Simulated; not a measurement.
# Bands by layer and vacuum level of monolayer HfNCl, part 2 of 3

Wanted: the bands by layer, the work function or ionisation potential, and valence spectra of monolayer HfNCl.

DFT, PBEsol, plane-wave PAW, default files, scalar-relativistic (the session's first sound run).

So far, gap on the k-mesh (eV): step 2 (relaxation) 2.34.

## 3. Layer-resolved bands, DOS and potential (continued)

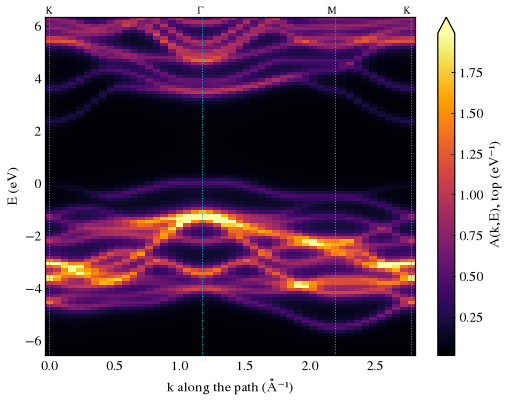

A(k,E), top over k along the path and E. Zero: valence-band maximum.

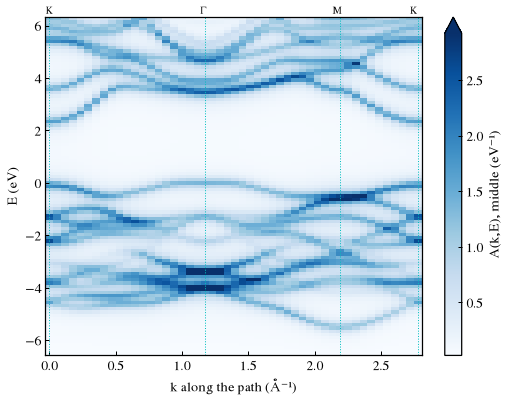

A(k,E), middle over k along the path and E. Zero: valence-band maximum.

Peaks of A(k,E) at the labelled points: for each region the eleven nearest the zero at most, each over 6 % of that point's highest, and the highest may be left out; weight and spread sum the levels within three half widths or 0.3 eV, so near peaks share levels. Peaks of the spectral function, the first 40 of 96 rows:

| point | weight on | E (eV) | A (1/eV) | weight near the peak | rms spread of levels (eV) |
| --- | --- | --- | --- | --- | --- |
| K | total | -4.52 | 4.51 | 2 | 0 |
| K | total | -3.64 | 5.75 | 3 | 0.075 |
| K | total | -3.06 | 4.743 | 2 | 0.02 |
| K | total | -2.2 | 4.578 | 2 | 0 |
| K | total | -1.28 | 4.447 | 2 | 0 |
| K | total | -0.1 | 2.25 | 1 | 0 |
| K | total | 2.34 | 2.201 | 1 | 0 |
| K | total | 3.6 | 2.219 | 1 | 0 |
| K | total | 5.44 | 4.551 | 2 | 0 |
| K | total | 5.94 | 2.965 | 2 | 0.163 |
| K | total | 6.26 | 2.847 | 2 | 0.163 |
| K | top | -4.52 | 1.425 | 0.634 | 0 |
| K | top | -3.62 | 2.145 | 0.965 | 0.039 |
| K | top | -3.06 | 2.002 | 0.876 | 0.02 |
| K | top | -2.2 | 0.939 | 0.394 | 0 |
| K | top | -1.3 | 0.784 | 0.347 | 0 |
| K | top | 2.34 | 0.247 | 0.109 | 0 |
| K | top | 3.6 | 0.343 | 0.152 | 0 |
| K | top | 5.44 | 1.264 | 0.56 | 0 |
| K | top | 5.94 | 0.769 | 0.539 | 0.163 |
| K | top | 6.26 | 0.782 | 0.539 | 0.163 |
| K | middle | -4.52 | 1.635 | 0.72 | 0 |
| K | middle | -3.78 | 2.16 | 1.06 | 0.061 |
| K | middle | -3.06 | 0.719 | 0.239 | 0.02 |
| K | middle | -2.2 | 2.68 | 1.204 | 0 |
| K | middle | -1.28 | 2.836 | 1.285 | 0 |
| K | middle | -0.1 | 1.996 | 0.908 | 0 |
| K | middle | 2.34 | 1.675 | 0.768 | 0 |
| K | middle | 3.6 | 1.493 | 0.678 | 0 |
| K | middle | 5.44 | 1.989 | 0.866 | 0 |
| K | middle | 5.94 | 1.398 | 0.902 | 0.163 |
| K | middle | 6.26 | 1.255 | 0.902 | 0.163 |
| Γ | total | -4 | 6.478 | 3 | 0.035 |
| Γ | total | -3.4 | 6.073 | 3 | 0.057 |
| Γ | total | -2.24 | 2.487 | 1 | 0 |
| Γ | total | -1.28 | 8.26 | 4 | 0.032 |
| Γ | total | 0 | 2.29 | 1 | 0 |
| Γ | total | 3.46 | 4.61 | 3 | 0.198 |
| Γ | total | 3.88 | 2.844 | 3 | 0.198 |
| Γ | total | 4.66 | 4.976 | 3 | 0.134 |

The DOS has structure finer than the step of the table below, so its rows give means over 2 eV, whole bins alone (the curve runs from -16.9 to 5.71 eV). Peaks (eV: height): total -10.7: 112; Hf 4f -10.7: 111; Cl 3p -3.8: 4.87, -3.2: 4.37, -2.0: 3.65, -1.4: 3.65; N 2p -3.8: 2.94, -3.2: 2.12, -1.4: 2.82, -0.5: 3.34; Hf 5d 3.7: 3.56, 4.2: 2.87, 4.7: 3.46, 5.4: 3.76.

* holds the states left over by the projection beside any projected weight of its own. The DOS by E, zero at the valence-band maximum; means over each step; 7 of 9 lines; values in states/eV/cell:

```
E (eV)  total    Hf 4f    Cl 3p     N 2p   Hf 5d     N 2s    Hf 6s
   -14   2.33   0.0167  0.00853  0.00985   0.137    0.240    0.168
   -12   1.63    0.134  0.00287  0.00571   0.314     1.03   0.0646
   -10   14.0     13.8  0.00500   0.0304  0.0364   0.0785   0.0104
    -8      0        0        0        0       0        0        0
    -6  0.355  0.00107   0.0869    0.130  0.0926   6.7e-4   0.0378
    -4   5.30  0.00916     2.33     1.50    1.14   0.0401    0.146
    -2   4.93   0.0153     2.69     1.47   0.610   0.0205   0.0470
     0   1.42  0.00575    0.232    0.964   0.175  0.00183   0.0108
     2  0.217   1.5e-4  0.00863   0.0291   0.171   2.8e-4  0.00381
     4   2.86  0.00143    0.127    0.251    2.23   0.0281   0.0745
```

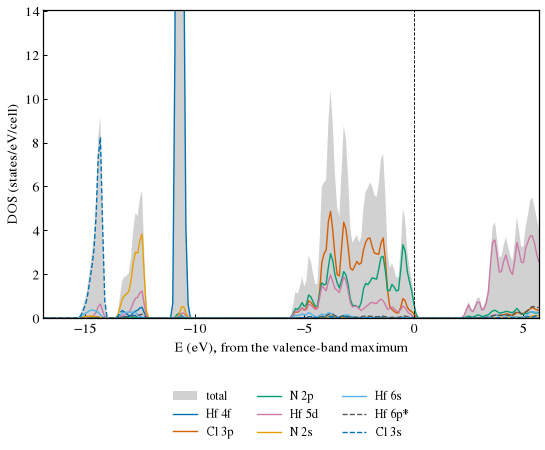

DOS, plotted against E. The peaks of deep states run off the scale.

This run's widths, added to any smearing of the DOS itself: Gaussian 0.45 eV, Lorentzian 0.1 eV. The intensity by binding energy, zero at the valence-band maximum; values in % of the maximum within 13 eV:

| binding energy (eV) | 21.2 eV | 60 eV | 900 eV | 1486.7 eV | 9251.7 eV |
| --- | --- | --- | --- | --- | --- |
| 0 | 17.4 | 8.60 | 0.0817 | 0.103 | 0.542 |
| 2 | 74.1 | 26.9 | 0.549 | 0.678 | 2.97 |
| 4 | 88.5 | 31.5 | 0.662 | 0.919 | 5.63 |
| 6 | 1.27 | 0.535 | 0.0567 | 0.0610 | 0.149 |
| 8 | 0.224 | 0.248 | 0.149 | 0.150 | 0.171 |
| 10 | - | 4.47 | 4.25 | 4.26 | 4.33 |
| 12 | - | 3.83 | 0.869 | 0.908 | 1.67 |
| 14 | - | 7.06 | 0.530 | 0.796 | 8.31 |
| 16 | - | 0.188 | 0.0457 | 0.0504 | 0.188 |

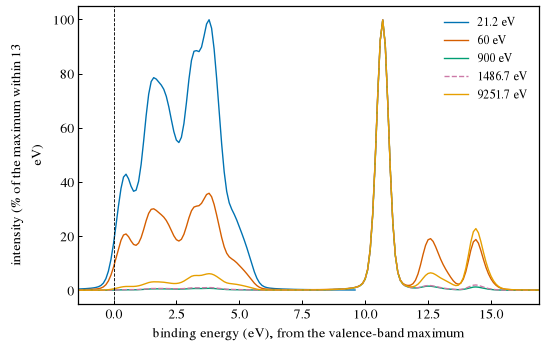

Intensity against binding energy.

Maxima picked by a test of local sharpness, so broad peaks and shoulders can be missing; peaks within 0.45 eV of a curve's cut are left out. Valence peaks, by row:

```csv
photon energy (eV),binding energy (eV),height (% of the maximum within 13 eV),main shell,its share (%)
21.2,3.77,100,Cl 3p,43.61
21.2,3.27,88.61,Cl 3p,44.25
21.2,1.62,78.52,Cl 3p,47.73
21.2,0.47,42.98,N 2p,66.1
60,14.37,18.84,Cl 3s,89.26
60,12.57,19.17,N 2s,73.38
60,10.67,100,Hf 4f,97.43
60,3.77,35.91,N 2p,46.46
60,1.57,30.17,N 2p,55.76
60,0.47,20.9,N 2p,81.91
900,10.67,100,Hf 4f,99.94
1487,10.67,100,Hf 4f,99.91
9252,14.37,22.85,Cl 3s,93.19
9252,12.62,6.453,N 2s,36.46
9252,10.67,100,Hf 4f,99.31
9252,3.82,6.142,Hf 5d,67.48
```

The planar mean, electrostatic potential oscillates, so the rows of the table below give means over windows of 1 Å about each position, cut where the curve ends. Its maxima inside the range that stand out by 2 % of the span (Å: eV): 8.2: -1.55, 10.6: 1.27, 13.0: -1.55. Its minima: 7.7: -5.15, 9.6: -14.3, 11.6: -14.3, 13.5: -5.15.

From the valence-band maximum. Planar mean, electrostatic potential against z; means over each step:

```
z (Å)  planar mean, electrostatic potential (eV)
    0                                       6.68
    1                                       6.68
    2                                       6.68
    3                                       6.68
    4                                       6.68
    5                                       6.67
    6                                       6.33
    7                                      0.218
    8                                      -3.35
    9                                      -8.55
   10                                      -7.88
   11                                      -4.81
   12                                      -10.6
   13                                      -3.09
   14                                      -1.79
   15                                       5.95
   16                                       6.65
   17                                       6.68
   18                                       6.68
   19                                       6.68
   20                                       6.68
   21                                       6.68
```

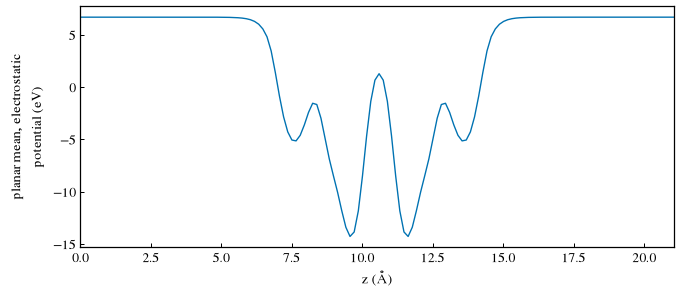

Planar mean, electrostatic potential against z.

The intensity has structure finer than the step of the table below, so its rows give means over 1 eV, whole bins alone (the curve runs from -16.9 to 1.41 eV). Peaks (eV: height): Cl K-beta -3.3: 100.0; Cl K-beta, E along x -2.7: 105; Cl K-beta, E along y -2.7: 105; Cl K-beta, E along z -3.6: 102, -1.9: 95.2; Cl L2,3 -14.4: 99.8.

Shapes are the site's partial DOS without matrix elements, which overweights lines from ligand s bands. The intensity by emission energy less the core level's binding energy, zero at the valence-band maximum; means over each step; 7 of 10 lines; values in % of the unpolarised maximum:

| emission energy less the core level's binding energy (eV) | Cl K-beta | Cl K-beta, E along x | Cl K-beta, E along y | Cl K-beta, E along z | Cl L2,3 | Hf L-beta5 | N K |
| --- | --- | --- | --- | --- | --- | --- | --- |
| -16 | 0.285 | 0.267 | 0.267 | 0.321 | 1.67 | 15.9 | 0.0623 |
| -15 | 0.520 | 0.427 | 0.427 | 0.704 | 45.2 | 21.6 | 0.367 |
| -14 | 0.603 | 0.489 | 0.489 | 0.830 | 59.1 | 27.8 | 0.489 |
| -13 | 0.574 | 0.535 | 0.535 | 0.650 | 5.71 | 32.1 | 0.756 |
| -12 | 0.626 | 0.624 | 0.624 | 0.631 | 0.800 | 32.1 | 0.381 |
| -11 | 0.830 | 0.820 | 0.820 | 0.851 | 0.378 | 29.2 | 2.18 |
| -10 | 0.980 | 0.962 | 0.962 | 1.01 | 0.233 | 27.1 | 1.12 |
| -9 | 1.21 | 1.20 | 1.20 | 1.23 | 0.0624 | 27.7 | 0.248 |
| -8 | 1.79 | 1.77 | 1.77 | 1.81 | 0.0444 | 32.3 | 0.339 |
| -7 | 3.09 | 3.09 | 3.09 | 3.11 | 0.0375 | 42.0 | 0.621 |
| -6 | 8.05 | 8.25 | 8.25 | 7.64 | 0.0945 | 58.0 | 5.10 |
| -5 | 28.8 | 27.2 | 27.2 | 31.9 | 0.892 | 78.4 | 33.0 |
| -4 | 79.9 | 76.1 | 76.1 | 87.5 | 1.64 | 95.2 | 81.4 |
| -3 | 98.7 | 103 | 103 | 89.4 | 1.12 | 98.8 | 71.9 |
| -2 | 93.3 | 95.0 | 95.0 | 90.1 | 0.304 | 89.1 | 80.9 |
| -1 | 50.5 | 50.4 | 50.4 | 50.7 | 0.0922 | 72.4 | 94.3 |
| 0 | 16.0 | 16.0 | 16.0 | 16.1 | 0.119 | 53.9 | 52.0 |

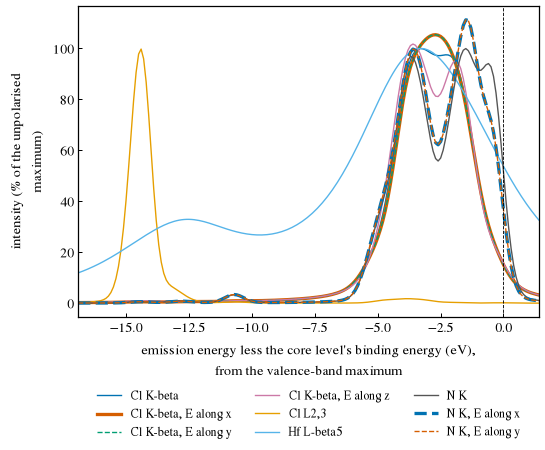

Intensity against emission energy less the core level's binding energy.

Window up to 5.7 eV. Shell moments, by row:

```
element  shell  occupied states an atom  centre of occupied part (eV)  rms width of occupied part (eV)  centre up to the window's top (eV)  rms width up to the window's top (eV)
     Cl     3s                    1.865                        -13.99                            2.034                              -13.53                                  3.533
     Cl     3p                    5.355                        -2.788                            1.241                              -2.404                                  2.068
     Hf     6s                   0.4995                        -8.875                            5.146                               -5.48                                  7.401
     Hf    6p*                   0.2477                        -5.571                            4.784                              0.2878                                  6.126
     Hf     5d                    2.509                        -4.941                            4.071                              0.6846                                  5.355
     Hf     4f                    13.99                        -10.69                           0.4592                              -10.69                                  0.493
      N     2s                    1.415                        -12.19                            2.063                              -11.44                                  4.056
      N     2p                    4.108                        -2.452                             1.78                              -1.874                                  2.561
```

The spectra weight each projected shell by its atomic cross section (Dirac–Hartree–Slater) and angular factor, for unpolarised light with the analyser at 54.7° from the beam. Broadening, on top of any smearing of the DOS itself: a Gaussian of 0.45 eV and a Lorentzian of 0.1 eV plus 0 times the binding energy (full widths), Fermi edge at 300 K. Each atom is damped by exp[−depth/(λ cos θ)], θ = 45° from the normal, λ from the universal curve. Curves are cut 10 eV under the photon energy, above any shell that the free atom's threshold puts out of reach, or at the lower edge of the window: 9.6 eV at 21.2 eV, 16.9 eV at 60 eV, 16.9 eV at 900 eV, 16.9 eV at 1486.7 eV and 16.9 eV at 9251.7 eV. A star in tables and legends marks shells that hold the states left over by the projection (0.3 % of the filled ones), a stand-in for orbitals that the files don't project on. Dipole terms alone, which is rough above 3 keV; no background, satellites or final-state effects.

How the area divides among the shells (%):

```
shell  21.2 eV  60 eV  900 eV  1486.7 eV  9251.7 eV
Cl 3s      0.0    6.6     1.3        2.1       17.2
Cl 3p     42.2   16.7     1.8        1.9        2.9
Hf 6s      0.0    0.1     0.0        0.1        2.5
Hf 5d     24.2   10.5     1.2        2.3       13.2
Hf 4f      0.0   29.1    94.9       92.8       61.2
 N 2s      0.0    7.1     0.6        0.7        2.5
 N 2p     33.5   29.9     0.1        0.1        0.1
```

Cross sections used, in Mb an electron:

```csv
shell,21.2 eV,60 eV,900 eV,1486.7 eV,9251.7 eV
Cl 3s,-,0.20,0.0035,0.0012,1.4e-5
Cl 3p,2.7,0.18,0.0016,3.8e-4,8.2e-7
Hf 6s,0.019,0.012,4.5e-4,2.0e-4,7.6e-6
Hf 5d,4.4,0.33,0.0024,1.0e-3,7.9e-6
Hf 4f,-,0.17,0.034,0.0073,6.5e-6
N 2s,-,0.42,0.0022,5.8e-4,2.6e-6
N 2p,3.1,0.61,1.7e-4,2.8e-5,2.1e-8
```

Regions along c: top from 12.2 to 17.7 Å, middle from 9.1 to 12.1 Å. The top region's edge passes close to a layer, so the weights are only a guide.

States with weight above 0.08 nearest the zero at K of the zone, within the window kept, -5.5 to 6.3 eV (levels that the program groups as degenerate share a row):

```
E (eV)  weight, total  weight, top  weight, middle
 -4.53           2.00         0.63            0.72
 -3.79           1.00         0.06            0.87
 -3.63           2.00         0.90            0.19
 -3.08           1.00         0.45            0.11
 -3.04           1.00         0.43            0.13
 -2.19           2.00         0.39            1.20
 -1.29           2.00         0.35            1.28
 -0.09           1.00         0.04            0.91
  2.34           1.00         0.11            0.77
  3.60           1.00         0.15            0.68
```

States with weight above 0.08 nearest the zero at Γ of the zone, within the window kept, -5.5 to 6.3 eV (levels that the program groups as degenerate share a row):

```
E (eV)  weight, total  weight, top  weight, middle
 -4.05           1.00         0.26            0.48
 -3.98           2.00         0.24            1.49
 -3.48           1.00         0.41            0.18
 -3.36           2.00         0.29            1.40
 -2.23           1.00         0.32            0.36
 -1.31           2.00         0.80            0.40
 -1.24           2.00         0.85            0.30
  0.00           1.00         0.18            0.62
  3.46           2.00         0.45            1.08
  3.88           1.00         0.19            0.62
```

States with weight above 0.08 nearest the zero at M of the zone, within the window kept, -5.5 to 6.3 eV (levels that the program groups as degenerate share a row):

```
E (eV)  weight, total  weight, top  weight, middle
 -3.63           1.00         0.33            0.34
 -3.03           1.00         0.15            0.70
 -2.66           1.00         0.40            0.20
 -2.64           1.00         0.17            0.65
 -2.37           1.00         0.48            0.03
 -2.18           1.00         0.38            0.23
 -1.29           1.00         0.18            0.63
 -0.61           1.00         0.04            0.92
 -0.51           1.00         0.15            0.70
  3.54           1.00         0.12            0.76
```

The largest force component on a free atom is 0.066 eV/Å. The relaxation held a dispersion term that this run leaves out, so the two needn't agree; the term doesn't enter the levels.

## 4. With spin–orbit coupling

This step: DFT, PBEsol, plane-wave PAW, default files, with spin-orbit coupling.

Spin–orbit coupling splits and shifts levels of heavy atoms, so the bands are solved again with spinors.

File input.yaml:

```yaml
crystal:
  lattice:
    - [3.5645868965, -3.0e-10, 0.0]
    - [-1.782293448, 3.0870228065, 0.0]
    - [0.0, 0.0, 21.2052067751]
  atoms:
    - { symbol: Cl, position: [0.3333333333, 0.6666666667, 0.6446579535] }
    - { symbol: Hf, position: [0.6666666667, 0.3333333333, 0.5607575879] }
    - { symbol: "N", position: [0.0, 0.0, 0.5401408218] }
    - { symbol: "N", position: [0.6666666667, 0.3333333333, 0.4598591782] }
    - { symbol: Hf, position: [0.0, 0.0, 0.4392424121] }
    - { symbol: Cl, position: [0.3333333333, 0.6666666667, 0.3553420465] }
kpoints:
  mp_grid: { grid: [12, 12, 1] }
  band_path:
    path:
      - [0.3333333333333, 0.3333333333333, 0.0]
      - [0.0, 0.0, 0.0]
      - [0.5, 0.0, 0.0]
      - [0.3333333333333, 0.3333333333333, 0.0]
    npoints: 20
scf:
  occupations: { method: fermi_dirac, width: 0.02 }
  n_extra_bands: 16
hamiltonian:
  xc: pbesol
  pseudopotentials: { kind: paw_fr }
output:
  forces: true
  write_potential: true
  volumetric_format: []
  fatbands: true
magnetization:
  noncollinear: true
  spin_orbit: true
```

Command:

```console
> dft run input.yaml --threads 4 --pin off --max-ram 8192MiB --backend cpu --events-out ev --progress --plain --runs-dir out
```

Numbers of over 12 decimals in the logs are rounded to 6 here.

The program printed:

```text
[...]
non-collinear run that drives no moment, with spin-orbit: no starting moment large enough to seed its density (crystal.atoms[].spin), no starting occupations that ask for one, no magnetisation constraint and no magnetic field, so the semilocal B_xc is pinned to zero
Crystal: 6 atoms, lattice volume = 233.341 Å³
Basis set: ecut = 420 eV, 4493 PW (Γ), exchange–correlation on 48×48×288 points (8 copies of the dense FFT grid, shifted against one another)
Bands: 92, of which v1, the nominal top of the filled ones, is band 76 counted from 1 (75 counted from 0)
Symmetry: 12 space group operations + 12 with time reversal
[...]
k-points: 19 of 144
Projection manifold: j_resolved (fully-relativistic pseudo-atomic orbitals)
[...]
SCF iter   1: F=—  HF=-34129.373807 eV  |F-HF|=—  |Δ(HF+E_count)|=         —  Δρ=8.86e-2  dr2=2.62e1  dr2_m=0.00e0 (ungated)  ethr=3.10e-3  |M|=0.00e0 ∫|m|=0.00e0 μB  |m|>n=0.0e0 m-floor=0.0e0 τ_xc=0.0e0  β_m=0.30  ⟨swp⟩=7.2  Hψ=4446  notcnv=0  defer=14
[...]
spin=Noncollinear: Resta preconditioning applied to the charge; magnetization (m_x, m_y, m_z) channels mix plain (no charge-response kernel on spin).
SCF iter   2: F=—  HF=-34123.279180 eV  |F-HF|=—  |Δ(HF+E_count)|=    6.09e0  Δρ=2.96e-2  dr2=2.91e0  dr2_m=0.00e0 (ungated)  ethr=3.10e-3  |M|=0.00e0 ∫|m|=0.00e0 μB  |m|>n=0.0e0 m-floor=0.0e0 τ_xc=0.0e0  β_m=0.36  ⟨swp⟩=3.0  Hψ=1698  notcnv=0  defer=190
[...]
SCF iter  10: F=-34122.539546 eV  HF=-34122.539546 eV  |F-HF|=1.55e-8  |Δ(HF+E_count)|=   9.50e-8  Δρ=2.85e-6  dr2=2.97e-8  dr2_m=0.00e0 (ungated)  ethr=1.32e-10  |M|=0.00e0 ∫|m|=0.00e0 μB  |m|>n=0.0e0 m-floor=0.0e0 τ_xc=0.0e0  ⟨swp⟩=21.6  Hψ=9051  notcnv=0
SCF 1 converged in 10 iterations: F = -34122.539546 eV  dr2 = 2.97e-8
[...]
SCF converged after 10 iterations
Magnetization: |M| = 0.0000 μB,  M = (+0.0000, +0.0000, +0.0000) μB
Absolute magnetization: 0.0000 μB (∫|m|)
  site 0: m = (+0.0000, +0.0000, +0.0000) μB, |m| = 0.0000 μB  (R = 1.12 Å)
  site 1: m = (+0.0000, +0.0000, +0.0000) μB, |m| = 0.0000 μB  (R = 0.87 Å)
  site 2: m = (+0.0000, +0.0000, +0.0000) μB, |m| = 0.0000 μB  (R = 0.87 Å)
  site 3: m = (+0.0000, +0.0000, +0.0000) μB, |m| = 0.0000 μB  (R = 0.87 Å)
  site 4: m = (+0.0000, +0.0000, +0.0000) μB, |m| = 0.0000 μB  (R = 0.87 Å)
  site 5: m = (+0.0000, +0.0000, +0.0000) μB, |m| = 0.0000 μB  (R = 1.12 Å)
Free energy (F): -34122.539546 eV
[...]
Internal energy: -34122.539546 eV  (E = F + TS)
E sigma→0 (E₀):  -34122.539546 eV
Fermi energy:    2.012045 eV
[...]
--- Forces (eV/Å), atoms counted from 1 ---
  atom   1  Cl     0.00000000     0.00000000     0.05916247
  atom   2  Hf     0.00000000     0.00000000     0.01881133
  atom   3  N     -0.00000000    -0.00000000     0.01875608
  atom   4  N      0.00000000     0.00000000    -0.01875608
  atom   5  Hf    -0.00000000    -0.00000000    -0.01881133
  atom   6  Cl    -0.00000000    -0.00000000    -0.05916247
  max |Σ_I F_I| component: 9.25e-18 eV/Å
--- Band table (eV; the first three rows and the last of 19) ---
  k-point 0: bands = [... 72 lower, -0.3353, -0.3353, 0.8396, 0.8396, 4.2392, 4.2392, 4.3458, 4.3458, ... 12 higher]
  k-point 1: bands = [... 72 lower, -0.3870, -0.3870, 0.8371, 0.8371, 4.3142, 4.3142, 4.4069, 4.4069, ... 12 higher]
  k-point 2: bands = [... 72 lower, -0.4368, -0.4368, 0.7132, 0.7132, 4.4740, 4.4740, 4.5202, 4.5202, ... 12 higher]
  k-point 18: bands = [... 72 lower, -0.4361, -0.4361, 0.7519, 0.7519, 3.1610, 3.1610, 4.4646, 4.4646, ... 12 higher]
```

Wall time 5.6 min (4 threads of Arm Neoverse N1, shared host); peak memory 2.1 GiB; 22 min of CPU time.

This step gave:

```yaml
free_energy: -34122.5395 eV
fermi_energy: 2.012 eV
gap_on_the_k_mesh: 2.321 eV
gap_on_the_path: 2.317 eV
least_direct_gap_on_the_path: 2.409 eV
valence_top_on_path: 0.0046 eV
ionisation_potential_upper_face: 6.673 eV
upper_vacuum_level_less_the_lowest_empty_level_kohn_sham_affinity: 4.351 eV
ionisation_potential_lower_face: 6.673 eV
```

Electronic bands along the path, in eV, zero at the valence-band maximum; v1 is the highest filled band, c1 the lowest empty one:

```
point     v4     v3     v2     v1    c1    c2
    K  -1.28  -1.28  -0.09  -0.09  2.32  2.32
    Γ  -1.18  -1.18   0.00   0.00  3.40  3.40
    M  -0.64  -0.64  -0.49  -0.49  3.54  3.54
    K  -1.28  -1.28  -0.09  -0.09  2.32  2.32
```

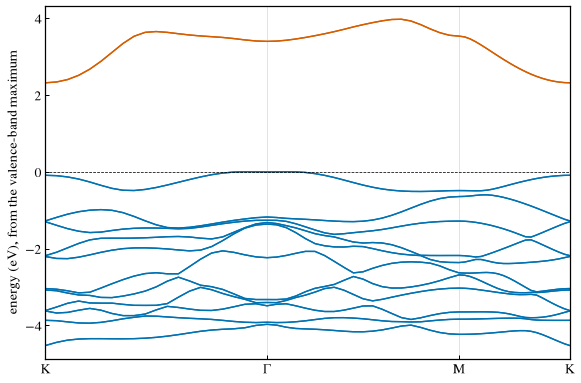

Electronic bands along the path; lines of filled and empty bands in two colours.

The two runs compared:

```csv
quantity,this run,base run,difference
"ionisation potential, upper face (eV)",6.6727,6.6777,-0.00500
upper vacuum level less the lowest empty level (Kohn–Sham affinity) (eV),4.3513,4.3414,0.00990
gap on the k-mesh (eV),2.3214,2.3363,-0.0149
```

On this path the gap is indirect, 2.32 eV, with the valence top between K and Γ and the conduction bottom at K. The least direct gap is 2.41 eV.

(Part 2 of 3 ends here.)

[Logs are printed without paths, hosts, clocks, repeated set-up lines and the standing remarks that a program may print on its own settings, such as how far it seeks lower states.]

[Hosts, paths, dates, database ids (printed as entryN), source tags and the programs' standing remarks are cut or masked in the printed files.]

[Maps of the electrostatic potential energy from the program leave out the sawtooth potential of an applied field or a dipole correction, so their vacuum need not be flat; work functions include it.]
